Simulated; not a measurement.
# CoCl2 (quartet): trial inputs and their diagnosis

Aim: try 3 inputs for CoCl2 (quartet) as typed, read how each ends, and find what has to change.

Program: an electronic-structure code, Gaussian basis. Level of theory: the settings change from run to run. These are calculated values, not measurements.

## Step 1: The molecule

An earlier PBE0-D4 in a triple-zeta def2 set relaxation fixed the geometry.

3 atoms, charge 0, spin multiplicity 4.

Atoms are counted from 1 here; the program's logs count them from 0.

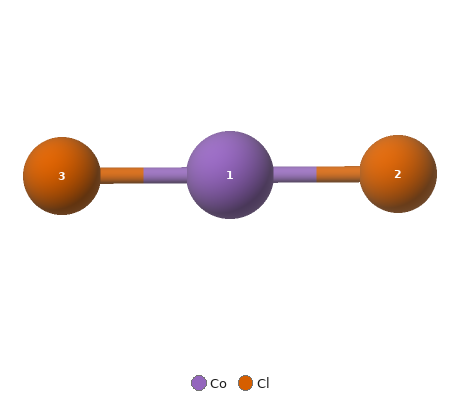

The geometry (cobalt purple, chlorine orange); atoms are numbered from 1 in the order of the file.

Geometry (Å):

```xyz
3
charge 0, multiplicity 4
Co    0.00006    0.00003    0.00000
Cl   -0.01599   -0.02006    2.08869
Cl    0.01593    0.02003   -2.08869
```

## Step 2: Input 1

Input file in.yaml:

```yaml
crystal:
  periodic: [false, false, false]
  atoms:
    - {symbol: Co, position_ang: [0.000056, 0.000035, -0.000002]}
    - {symbol: Cl, position_ang: [-0.015993, -0.020064, 2.088686]}
    - {symbol: Cl, position_ang: [0.015928, 0.020030, -2.088693]}
basis:
  gaussian: {orbitals: def2-TZVP, fitting: {mean_field: cc-pVTZ-jkfit}}
magnetization: {spin_polarized: true, initial_magnetization: 3}
hamiltonian: {xc: {name: r2SCAN}}
output: {forces: true}
```

Started as:

```console
dft run in.yaml --threads 2 --pin off --events-out ev --progress --plain --max-ram 4352MiB
```

The program printed:

```text
Functional definition: r2SCAN
  name "r2SCAN"
  cite "Furness, Kaplan, Ning, Perdew & Sun, J. Phys. Chem. Lett. 11, 8208 (2020) doi:10.1021/acs.jpclett.0c02405"
  cite "Furness, Kaplan, Ning, Perdew & Sun, J. Phys. Chem. Lett. 11, 9248 (2020) doi:10.1021/acs.jpclett.0c03077"
  parent r2scan
  parameter k0 = 0.174
  parameter k1 = 0.065
  parameter a1 = 4.9479
  exchange = r2scan_x(k0 = k0, k1 = k1, a1 = a1)
  correlation = r2scan_c
Error: <dir> the basis set cc-pVTZ-JKFIT has no functions for Co
```

It took 0.2 s on 2 threads of Intel Xeon Platinum 8559C, shared host.

What is wrong: Refused before any calculation. The fitting set named has no entry for an element of this molecule. Cure: leave the fitting key out, or name a set that covers all elements and suits the basis.

## Step 3: Input 2

Input file in.yaml:

```yaml
crystal:
  periodic: [false, false, false]
  atoms:
    - {symbol: Co, position_ang: [0.020092, 0.010561, -0.014666]}
    - {symbol: Cl, position_ang: [-0.035810, -0.012427, 2.090069]}
    - {symbol: Cl, position_ang: [0.038408, 0.015877, -2.097624]}
basis:
  gaussian: {orbitals: aug-cc-pVDZ}
total_charge: -1
hamiltonian: {xc: {name: HF}, dispersion: d2}
output: {forces: true}
```

Same command.

The program printed:

```text
Error: YAML parse error: error: line 10 column 43: hamiltonian.dispersion: `d2` is not `none`, `rvv10`, `d3bj`, `d3bjatm`, `d4` or a map `{method: …, s8: …, a1: …, a2_bohr: …}` (numbers without units, a2 in bohr) or `{method: …, functional: …}`
  --> <input>:10:43
   |
 8 |   gaussian: {orbitals: aug-cc-pVDZ}
 9 | total_charge: -1
10 | hamiltonian: {xc: {name: HF}, dispersion: d2}
   |                                           ^ hamiltonian.dispersion: `d2` is not `none`, `rvv10`, `d3bj`, `d3bjatm`, `d4` or a map `{method: …, s8: …, a1: …, a2_bohr: …}` (numbers without units, a2 in bohr) or `{method: …, functional: …}`
11 | output: {forces: true}
   |
```

Wall time 0.05 s (2 threads of Intel Xeon Platinum 8559C, shared host).

Diagnosis: The program refused the input. d2 isn't among the dispersion terms that the program offers. It also asks for charge -1 and multiplicity 1, another species or state than the molecule above. Its coordinates are also moved off the relaxed structure. Cure: name d3bj, d3bjatm, d4 or rvv10, or leave the key out, and set charge and spin to those of the species named.

## Step 4: Input 3

Input file in.yaml:

```yaml
crystal:
  periodic: [false, false, false]
  atoms:
    - {symbol: Co, position_ang: [0.000056, 0.000035, -0.000002]}
    - {symbol: Cl, position_ang: [-0.015993, -0.020064, 2.088686]}
    - {symbol: Xx, position_ang: [0.015928, 0.020030, -2.088693]}
basis:
  gaussian: {orbitals: "6-31G*"}
magnetization: {spin_polarized: true, initial_magnetization: 3}
hamiltonian: {xc: {name: PBE-QIDH}}
output: {forces: true}
```

Same command.

The program printed:

```text
Error: YAML parse error: error: line 6 column 16: `Xx` is not an element symbol (H … Og, case-exact)
 --> <input>:6:16
  |
4 |     - {symbol: Co, position_ang: [0.000056, 0.000035, -0.000002]}
5 |     - {symbol: Cl, position_ang: [-0.015993, -0.020064, 2.088686]}
6 |     - {symbol: Xx, position_ang: [0.015928, 0.020030, -2.088693]}
  |                ^ `Xx` is not an element symbol (H … Og, case-exact)
7 | basis:
8 |   gaussian: {orbitals: "6-31G*"}
  |
```

It took 0.05 s on 2 threads of Intel Xeon Platinum 8559C, shared host.

**Diagnosis.** Refused before any calculation. An element symbol is wrong. Fix: correct the symbol.

## Step 5: Summary

```tsv
input	level	ended	cause	time
1	r2SCAN/def2-TZVP	refused	the fitting set named has no entry for an element of this molecule	0.2 s
2	HF/aug-cc-pVDZ	refused	d2 isn't among the dispersion terms that the program offers	0.05 s
3	PBE-QIDH/6-31G*	refused	an element symbol is wrong	0.05 s
```

In words: 3 refused. A refusal costs next to no computing time.
